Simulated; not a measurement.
# Polarisability and absorbance of two-dimensional C

Aim: how much light one layer of C absorbs, and at which energies.

Program: an electronic-structure code. Level of theory: DFT, PBE, plane-wave PAW, default files, scalar-relativistic, independent-particle optical response without local fields. Results are calculated unless marked as measured.

### Step 1. The structure

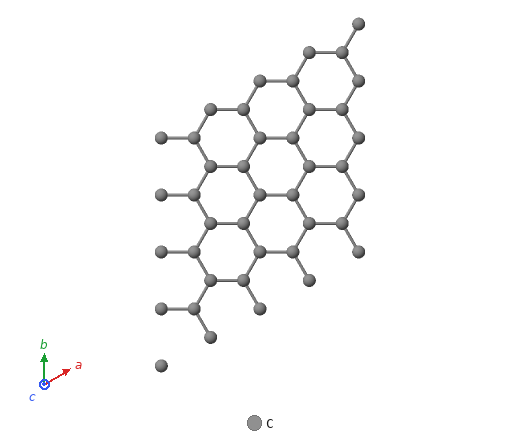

The cell as given, from above (carbon grey). 4×4×1 cells are drawn. Bonds to atoms that aren't drawn are left out. Some periodic images of atoms are drawn too.

The cell holds 2 atoms: 2 C. Cell: a = 2.470 Å, b = 2.470 Å, c = 23.868 Å, α = 90.0°, β = 90.0°, γ = 60.0°. It derives from C. One layer cut from layered C. Vacuum lies along c. The height across the vacuum is the one that the program set for its solve, not the one typed.

### Step 2. Relaxation

The structure was built or cut out here, so it is relaxed before any spectrum is computed.

This step: DFT, PBE, plane-wave PAW, default files, scalar-relativistic, relaxation.

input.yaml reads:

```yaml
crystal:
  lattice:
    - [2.47, 0.0, 0.0]
    - [1.235, 2.13908275, 0.0]
    - [0.0, 0.0, 16.03395]
  atoms:
    - { symbol: C, position: [0.0, 0.0, 0.49894131] }
    - { symbol: C, position: [0.66666667, 0.66666667, 0.50105869] }
  periodic: [true, true, false]
kpoints:
  mp_grid: { grid: [12, 12, 1] }
scf:
  occupations: { method: fermi_dirac, width: 0.05 }
hamiltonian:
  xc: pbe
  pseudopotentials: { kind: paw }
output:
  forces: true
  stress: true
relax:
  f_tol: 0.02
  max_steps: 50
  cell: {}
```

Launch:

```console
dft run input.yaml --threads 4 --pin off --max-ram 8192MiB --backend cpu --events-out ev --progress --plain --runs-dir out
```

Numbers of over 12 decimals in the logs are rounded to 6 here.

Log:

```text
Warning: crystal.periodic: the lattice vector that does not repeat stood 0.000° off the slab's normal, 16.034 Å along it as the deck builds it. The run solves the slab on a vector along the normal, 23.868 Å long, with every atom where it was (on the deck's vector they left 16.00 Å outside them, and the widest stretch free of ions among them is 0.03 Å). A fractional position that the run reports is one of the run's ce [...]
crystal.periodic: the lattice vector that does not repeat stood 0.000° off the slab's normal, 16.034 Å along it as the deck builds it. The run solves the slab on a vector along the normal, 23.868 Å long, with every atom where it was (on the deck's vector they left 16.00 Å outside them, and the widest stretch free of ions among them is 0.03 Å). A fractional position that the run reports is one of the run's cell, which [...]
Engine: dft, aarch64-unknown-linux-gnu
Pseudopotentials: kind: paw
Pseudopotential: C, paw, valence charge 4, recommended cutoff 420 eV (normal), C.paw
Functional definition: PBE
  parameter kappa = 0.804
  parameter beta = 0.066725
  exchange = pbe_x(kappa = kappa, mu = beta*pi^2/3)
  correlation = pbe_c(beta = beta)
Crystal: 2 atoms, lattice volume = 126.107 Å³
Basis set: ecut = 420 eV, 2365 PW (Γ), exchange–correlation on 36×36×320 points (8 copies of the dense FFT grid, shifted against one another)
Bands: 8, of which v1, the nominal top of the filled ones, is band 4 counted from 1 (3 counted from 0)
Symmetry: 12 space group operations
Space group: P-3m1 (ITA 164), of the structure as read, at distance tolerance 5.0e-5 Å
k-points: 19 of 144
Non-local potential: C, projectors of the file, l = 0: 2, l = 1: 2, l = 2: 1
PAW form: soft (Blöchl's): semilocal exchange-correlation on the pseudo side does not see the compensation charge
PAW one-centre angular grid: C, 110 points (default); XC on 64 Gauss nodes
Initial density: superposition of atomic densities (neutral atoms: chi_scale 0, normalization atom), corrected by the library's trained network
Initial wavefunctions: pseudopotential atomic-orbital guess
Functional: x = pbe(κ = 0.804, μ = 0.219515), c = pbe(β = 0.066725)
SCF iter   1: F=—  HF=-501.870358 eV  |F-HF|=—  |Δ(HF+E_count)|=         —  Δρ=1.62e-3  dr2=2.90e-3  ethr=1.77e-3  ⟨swp⟩=8.4  Hψ=1504  notcnv=0
preconditioner: auto → LDOS  [metal: Δε(μ)=0.000 eV  Ē_g=16.219 eV  σ=0.050 eV  W_gap=0.00  n_scr=12 (ndim 8)  ℏωp=9.4 eV  f_vac=0.814  D(μ)=0.28/eV (n_scr^D=4)  β→1.0]
SCF iter   2: F=—  HF=-501.870043 eV  |F-HF|=—  |Δ(HF+E_count)|=   3.16e-4  Δρ=3.72e-4  dr2=1.43e-4  ethr=3.63e-5  ⟨swp⟩=4.4  Hψ=578  notcnv=0
SCF iter   3: F=—  HF=-501.870059 eV  |F-HF|=—  |Δ(HF+E_count)|=   1.62e-5  Δρ=3.73e-5  dr2=1.65e-6  ethr=1.79e-6  ⟨swp⟩=3.1  Hψ=348  notcnv=0
SCF iter   4: F=—  HF=-501.870067 eV  |F-HF|=—  |Δ(HF+E_count)|=   7.98e-6  Δρ=3.43e-6  dr2=6.53e-9  ethr=2.07e-8  ⟨swp⟩=3.4  Hψ=349  notcnv=0
iter 5 did not close the SCF: its close was put off for the readings that it lacked (scf_convergence_deferred on its scf_iter line)
SCF iter   5: F=-501.870067 eV  HF=-501.870067 eV  |F-HF|=2.02e-8  |Δ(HF+E_count)|=   3.08e-7  Δρ=4.53e-7  dr2=1.14e-10  ethr=8.16e-11  ⟨swp⟩=3.2  Hψ=283  notcnv=0
SCF iter   6: F=-501.870067 eV  HF=-501.870067 eV  |F-HF|=1.14e-10  |Δ(HF+E_count)|=   2.01e-8  Δρ=6.95e-8  dr2=2.87e-12  ethr=1.43e-12  ⟨swp⟩=1.2  Hψ=514  notcnv=0
SCF 1 converged in 6 iterations: F = -501.870067 eV  dr2 = 2.87e-12
  greatest PAW one-centre occupation: 0.671 electrons in one spin orbital (limit 2), on the C atom at site 1 (counted from 0), in its partial waves of l = 0
relax step   1: F+E_penalty+E_count = -501.87006711 eV  Δ(F+E_penalty+E_count) = +0.000e0 eV  max|allowed force component| = 5.703e-1 eV/Å  Δτ_max = 0.0000 Å  P = -0.568 N/m  Ω = 126.107 Å³  fix = [c, alpha, beta]  reactions: c -0.000 N/m  (6 SCF iters, dr2 threshold 1.00e-7 eV, accepted)
Crystal: 2 atoms, lattice volume = 126.032 Å³
Initial density: handed on by an earlier stage of this run
Initial wavefunctions: those handed on with the density
iter 1 solved again at ethr=1.95e-5 eV; its pass at ethr=3.10e-3 eV (dr2=1.56e-3 eV) is discarded
SCF iter   1: F=—  HF=-501.879008 eV  |F-HF|=—  |Δ(HF+E_count)|=         —  Δρ=2.06e-3  dr2=1.55e-3  ethr=1.95e-5  ⟨swp⟩=3.1  Hψ=1428  notcnv=0
preconditioner: auto → LDOS  [metal: Δε(μ)=0.000 eV  Ē_g=16.189 eV  σ=0.050 eV  W_gap=0.00  n_scr=12 (ndim 8)  ℏωp=9.4 eV  f_vac=0.822  D(μ)=0.28/eV (n_scr^D=4)  β→1.0]
SCF iter   2: F=—  HF=-501.878903 eV  |F-HF|=—  |Δ(HF+E_count)|=   1.05e-4  Δρ=4.42e-4  dr2=1.37e-4  ethr=1.93e-5  ⟨swp⟩=2.7  Hψ=295  notcnv=0
SCF iter   3: F=—  HF=-501.878854 eV  |F-HF|=—  |Δ(HF+E_count)|=   4.93e-5  Δρ=3.77e-5  dr2=3.67e-7  ethr=1.71e-6  ⟨swp⟩=2.9  Hψ=311  notcnv=0
SCF iter   4: F=-501.878855 eV  HF=-501.878855 eV  |F-HF|=5.36e-8  |Δ(HF+E_count)|=   8.39e-7  Δρ=1.23e-6  dr2=1.16e-9  ethr=2.50e-9  ⟨swp⟩=6.1  Hψ=569  notcnv=0
SCF 2 converged in 4 iterations: F = -501.878855 eV  dr2 = 1.16e-9
relax step   2: F+E_penalty+E_count = -501.87885456 eV  Δ(F+E_penalty+E_count) = -8.787e-3 eV  max|allowed force component| = 1.855e-1 eV/Å  Δτ_max = 0.0225 Å  P = -0.442 N/m  Ω = 126.032 Å³  energy of the carried Pulay correction = +3.387e-5 eV  fix = [c, alpha, beta]  reactions: c -0.000 N/m  (4 SCF iters, dr2 threshold 2.00e-7 eV, accepted)
Crystal: 2 atoms, lattice volume = 125.567 Å³
iter 1 solved again at ethr=5.58e-6 eV; its pass at ethr=3.10e-3 eV (dr2=4.46e-4 eV) is discarded
SCF iter   1: F=—  HF=-501.880288 eV  |F-HF|=—  |Δ(HF+E_count)|=         —  Δρ=6.64e-4  dr2=3.76e-4  ethr=5.58e-6  ⟨swp⟩=3.1  Hψ=1288  notcnv=0
preconditioner: auto → LDOS  [metal: Δε(μ)=0.000 eV  Ē_g=16.245 eV  σ=0.050 eV  W_gap=0.00  n_scr=12 (ndim 8)  ℏωp=9.4 eV  f_vac=0.822  D(μ)=0.28/eV (n_scr^D=4)  β→1.0]
SCF iter   2: F=—  HF=-501.880140 eV  |F-HF|=—  |Δ(HF+E_count)|=   1.49e-4  Δρ=1.78e-4  dr2=2.68e-5  ethr=4.70e-6  ⟨swp⟩=2.4  Hψ=308  notcnv=0
SCF iter   3: F=—  HF=-501.880154 eV  |F-HF|=—  |Δ(HF+E_count)|=   1.40e-5  Δρ=1.32e-5  dr2=1.88e-7  ethr=2.50e-9  ⟨swp⟩=5.7  Hψ=909  notcnv=0
SCF iter   4: F=-501.880155 eV  HF=-501.880155 eV  |F-HF|=6.83e-8  |Δ(HF+E_count)|=   1.08e-6  Δρ=1.66e-6  dr2=1.38e-9  ethr=2.35e-9  ⟨swp⟩=3.5  Hψ=623  notcnv=0
SCF 3 converged in 4 iterations: F = -501.880155 eV  dr2 = 1.38e-9
  greatest PAW one-centre occupation: 0.673 electrons in one spin orbital (limit 2), on the C atom at site 1 (counted from 0), in its partial waves of l = 0
relax step   3: F+E_penalty+E_count = -501.88015475 eV  Δ(F+E_penalty+E_count) = -1.300e-3 eV  max|allowed force component| = 9.272e-3 eV/Å  Δτ_max = 0.0052 Å  P = +0.332 N/m  Ω = 125.567 Å³  energy of the carried Pulay correction = +2.444e-4 eV  fix = [c, alpha, beta]  reactions: c +0.000 N/m  (4 SCF iters, dr2 threshold 2.00e-7 eV, accepted)
[...]
relax step   4: F+E_penalty+E_count = -501.88015420 eV  Δ(F+E_penalty+E_count) = +5.473e-7 eV  max|allowed force component| = 4.707e-5 eV/Å  Δτ_max = 0.0003 Å  P = +0.005 N/m  Ω = 125.764 Å³  energy of the carried Pulay correction = +1.554e-4 eV  fix = [c, alpha, beta]  reactions: c +0.000 N/m  (3 SCF iters, dr2 threshold 2.00e-7 eV, accepted)
Initial wavefunctions: pseudopotential atomic-orbital guess (no wavefunctions were taken with the density)
iter 1 solved again at ethr=6.70e-7 eV; its pass at ethr=3.10e-3 eV (dr2=5.36e-5 eV) is discarded
SCF iter   1: F=—  HF=-501.880011 eV  |F-HF|=—  |Δ(HF+E_count)|=         —  Δρ=7.49e-6  dr2=3.58e-8  ethr=6.70e-7  ⟨swp⟩=4.7  Hψ=2120  notcnv=0
eigensolver tolerance schedule: the retry pair's looser diagonalisation over-reported the residual by 1496.64 of it (diagonalisation noise at 0.48 of the residual, at the tolerance the schedule requests for it); recorded, not acted on — ethr = c·dr2/N_el stays at c = 1.0e-1
preconditioner: auto → LDOS  [metal: Δε(μ)=0.000 eV  Ē_g=16.200 eV  σ=0.050 eV  W_gap=0.00  n_scr=12 (ndim 8)  ℏωp=9.4 eV  f_vac=0.822  D(μ)=0.28/eV (n_scr^D=4)  β→1.0]
SCF iter   2: F=—  HF=-501.880010 eV  |F-HF|=—  |Δ(HF+E_count)|=   4.67e-7  Δρ=1.48e-6  dr2=1.10e-9  ethr=4.48e-10  ⟨swp⟩=3.9  Hψ=319  notcnv=0
SCF iter   3: F=—  HF=-501.880011 eV  |F-HF|=—  |Δ(HF+E_count)|=   6.30e-8  Δρ=2.06e-7  dr2=6.84e-11  ethr=1.37e-11  ⟨swp⟩=3.2  Hψ=270  notcnv=0
SCF iter   4: F=-501.880011 eV  HF=-501.880011 eV  |F-HF|=2.27e-10  |Δ(HF+E_count)|=   1.13e-9  Δρ=6.65e-8  dr2=3.12e-12  ethr=1.00e-12  ⟨swp⟩=8.4  Hψ=755  notcnv=0
SCF 5 converged in 4 iterations: F = -501.880011 eV  dr2 = 3.12e-12
relax step   5: F+E_penalty+E_count = -501.88001051 eV  Δ(F+E_penalty+E_count) = +1.437e-4 eV  max|allowed force component| = 5.058e-5 eV/Å  Δτ_max = 0.0000 Å  P = -0.002 N/m  Ω = 125.764 Å³  fix = [c, alpha, beta]  reactions: c -0.000 N/m  stress off target by 2.23e-3 N/m on what of the cell is left free  SCF on the basis re-selected at this cell (its energy is not comparable with the rows above)  (4 SCF iters)
basis re-selected at this cell: Δ(F+E_penalty+E_count) = +1.437e-4 eV, ΔP = -0.007 N/m vs the last step (what re-selecting the basis moved, of the pressure what is left beyond the Pulay correction that the steps carried, after the strain that the cell walked since its last selection, with what the two solves' SCF thresholds leave and, on support functions, any second-order correction that the steps lacked; it is no m [...]
SCF converged after 4 iterations
Free energy (F): -501.880011 eV
Harris-Foulkes:  -501.880011 eV  (|F-HF|=2.27e-10)
Internal energy: -501.878085 eV  (E = F + TS)
E sigma→0 (E₀):  -501.879048 eV
Entropy (-TS):   -0.001925 eV (-0.963 meV/atom)
Fermi energy:    -4.246901 eV
--- Per-component energies (eV) ---
  E_band       = -107.146088
  E_kinetic    = 181.598257
  E_local      = -6158.020472  (includes V_loc(G=0)·N_el)
  E_nonlocal   = 54.566634
  E_hartree    = 2973.515554
  E_xc         = -95.910767
  E_vxc        = -118.728231  (∫ρ·V_xc dr)
  E_paw        = -198.676751  (= ΣΔE_a)
  E_vpaw       = -13.593460  (= ΣTr[D̂ρ^β])
  E_aug_tail   = 0.000015  (compensation charges beyond the density's cutoff)
  E_ewald      = 2741.049445
  E_smearing   = -0.001925  (= −TS)
  E_closure    = 0.000000  (closes the sum)
  Σ components = -501.880011   (vs F -501.880011, Δ=0.00e0)
--- Forces (eV/Å), atoms counted from 1 ---
  atom   1  C      0.00000000    -0.00000000    -0.00005058
  atom   2  C     -0.00000000     0.00000000     0.00005058
  max |Σ_I F_I| component: 3.70e-17 eV/Å
--- 2D stress c σ (N/m, compression-positive) ---
       -0.002230      -0.000000      -0.000000
       -0.000000      -0.002230       0.000000
       -0.000000       0.000000      -0.000000
  P = ½ c Tr σ = -0.0022 N/m
--- Relaxed structure (4 steps of the walk, 4 accepted, 1 SCFs on fresh bases) ---
  F+E_penalty+E_count = -501.88001051 eV   max|allowed force component| = 5.058e-5 eV/Å   (the final SCF, on the basis selected at the relaxed cell)
  cell:  # Å, volume = 125.7636 Å³
    - [2.466636, 0.0, 0]
    - [1.233318, 2.136169, 0]
    - [0, 0, 23.867900]
  atoms:
    - { symbol: C, position: [-5.887047529665824e-17, -1.5034270262995767e-17, 0.335889] }
    - { symbol: C, position: [0.666667, 0.666667, 0.335889] }
```

Run time: 2.3 s. Hardware: 4 threads of Arm Neoverse V1, shared host; peak memory 0.34 GiB.

With the open boundary the program solves in a cell lengthened to 23.9 Å along the normal; volumes below are of that cell.

Relaxation path:

```
step  energy less that of the first step (eV)  largest force component (eV/Å)  volume (Å³)
   1                                   0.0000                          0.5703       126.11
   2                                  -0.0088                          0.1855       126.03
   3                                  -0.0101                          0.0093       125.57
   4                                  -0.0101                          0.0000       125.76
  5*                                  -0.0099                          0.0001       125.76
```

Relaxation steps marked * repeat the geometry before them on a plane-wave basis chosen anew for their cell, so energy and pressure can jump there.

Forces are held to the 12 operations that the run works with; a distortion that breaks them can't arise in this run.

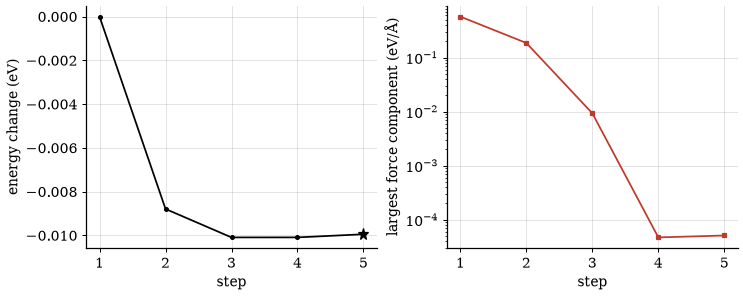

Energy and largest force along the relaxation. Stars mark steps on a basis chosen anew.

```
cell as run  before  after  change
      a (Å)   2.470  2.467  -0.1 %
      b (Å)   2.470  2.467  -0.1 %
```

The atoms that moved most (Å, along periodic axes as changes of fractional coordinates times the final cell, across vacuum about the mean position):

```
atom     dx     dy      dz  length
  C1  0.000  0.000   0.017   0.017
  C2  0.000  0.000  -0.017   0.017
```

The relaxed structure:

```cif
data_structure
_symmetry_space_group_name_H-M 'P 1'
_symmetry_Int_Tables_number 1
_cell_length_a 2.4666
_cell_length_b 2.4666
_cell_length_c 23.8679
_cell_angle_alpha 90.000
_cell_angle_beta 90.000
_cell_angle_gamma 60.000
_cell_volume 125.76
loop_
_atom_site_label
_atom_site_type_symbol
_atom_site_fract_x
_atom_site_fract_y
_atom_site_fract_z
_atom_site_occupancy
C1 C 0.00000 0.00000 0.33589 1
C2 C 0.66667 0.66667 0.33589 1
```

The relaxation ends with a largest force component of 5.1e-5 eV/Å.

### Step 3. Ground state and bands

The self-consistent density comes first; it also tells whether there is a gap, which decides the occupations and the need for a Drude term.

This step: DFT, PBE, plane-wave PAW, default files, scalar-relativistic, ground state.

The cell differs from the one that the last finished run ended in (c 23.868 → 15.000 Å).

input.yaml reads:

```yaml
crystal:
  lattice:
    - [2.4666357225, 0.0, 0.0]
    - [1.2333178612, 2.1361691975, 0.0]
    - [0.0, 0.0, 15.0]
  atoms:
    - { symbol: C, position: [0.0, 0.0, 0.5000001005] }
    - { symbol: C, position: [0.6666666667, 0.6666666667, 0.4999998995] }
kpoints:
  mp_grid: { grid: [12, 12, 1] }
  band_path:
    path:
      - [0.0, 0.0, 0.0]
      - [0.0, -0.5, 0.0]
      - [0.33333333, -0.33333333, 0.0]
      - [0.0, 0.0, 0.0]
    npoints: 20
scf:
  occupations: { method: fermi_dirac, width: 0.05 }
  n_extra_bands: 6
hamiltonian:
  xc: pbe
  pseudopotentials: { kind: paw }
output:
  forces: true
  stress: true
  populations: true
  write_bands: true
```

Log:

```text
Warning: the atoms were moved onto the symmetric positions of the space group found under crystal.symmetry.tolerance 1.0e-5 (fractional; no operation is sought that the atoms, as they stand in a round, miss by more than twice it, and no atom is moved by as much as it), and the run uses the moved positions. Before a round's move an operation carried an atom to 3.02e-6 Å from where it should land, the largest such dist [...]
[...]
Crystal: 2 atoms, lattice volume = 79.037 Å³
Basis set: ecut = 420 eV, 1485 PW (Γ), exchange–correlation on 36×36×216 points (8 copies of the dense FFT grid, shifted against one another)
Bands: 10, of which v1, the nominal top of the filled ones, is band 4 counted from 1 (3 counted from 0)
Symmetry: 24 space group operations
[...]
k-points: 19 of 144
[...]
SCF iter   1: F=—  HF=-501.879940 eV  |F-HF|=—  |Δ(HF+E_count)|=         —  Δρ=2.00e-3  dr2=2.82e-3  ethr=1.77e-3  ⟨swp⟩=5.9  Hψ=1323  notcnv=0  defer=2
[...]
SCF iter   6: F=-501.879918 eV  HF=-501.879918 eV  |F-HF|=4.33e-11  |Δ(HF+E_count)|=   4.69e-9  Δρ=5.16e-8  dr2=1.26e-12  ethr=2.75e-12  ⟨swp⟩=6.6  Hψ=995  notcnv=0
SCF 1 converged in 6 iterations: F = -501.879918 eV  dr2 = 1.26e-12
[...]
NSCF: frozen V_eff on 61 k-points
SCF converged after 6 iterations
Free energy (F): -501.879918 eV
[...]
Internal energy: -501.877992 eV  (E = F + TS)
E sigma→0 (E₀):  -501.878955 eV
Entropy (-TS):   -0.001925 eV (-0.963 meV/atom)
Fermi energy:    -1.730129 eV
[...]
--- Stress (GPa, compression-positive) ---
       -0.001336      -0.000000      -0.000000
       -0.000000      -0.001336       0.000000
       -0.000000       0.000000       0.005158
  P = ⅓ Tr σ = 0.0008 GPa (0.008 kbar)
--- Band table (eV; the first three rows and the last of 19) ---
[...]
--- Löwdin populations: 2 sites ---
  site symbol       q [e]
     0      C      3.9574
     1      C      3.9574
  spilling = 0.010660 (of n_electrons = 8.000000)
```

Run time: 0.82 s. Hardware: 4 threads; peak memory 0.3 GiB.

The column dr2 measures how far the density is from self-consistency, as an energy; F and HF (Harris–Foulkes) agree once it is small.

Numbers from this step:

| Quantity | Value |
| --- | --- |
| free energy | -501.8799 eV |
| Fermi energy | -1.730 eV |
| electrons | 8 |
| symmetry operations | 24 |
| gap on the path | 0 eV |

There are states at the Fermi level within the smearing, so the occupations stay smeared and the carriers get a Drude term.

The electronic bands at the labelled points (eV, zero at the Fermi level; # counts the bands kept):

```
point      #1      #2     #3    #4     #5     #6     #7
    Γ   -7.62   -3.05  -3.05  3.25   4.14   4.69   6.54
    M  -13.24   -6.43  -2.36  1.68   7.36  11.10  11.25
    K  -12.60  -10.56   0.00  0.00  10.61  12.87  12.87
    Γ   -7.62   -3.05  -3.05  3.25   4.14   4.69   6.54
```

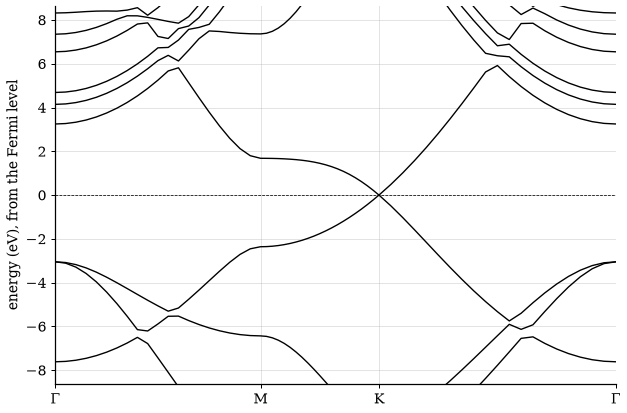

Electronic bands along the path.

[end of part 1 of 2]

[Logs are printed without paths, hosts, clocks, repeated set-up lines and the standing remarks that a program may print on its own settings, such as how far it seeks lower states.]

[Hosts, paths, dates, database ids (printed as entryN), source tags and the programs' standing remarks are cut or masked in the printed files.]
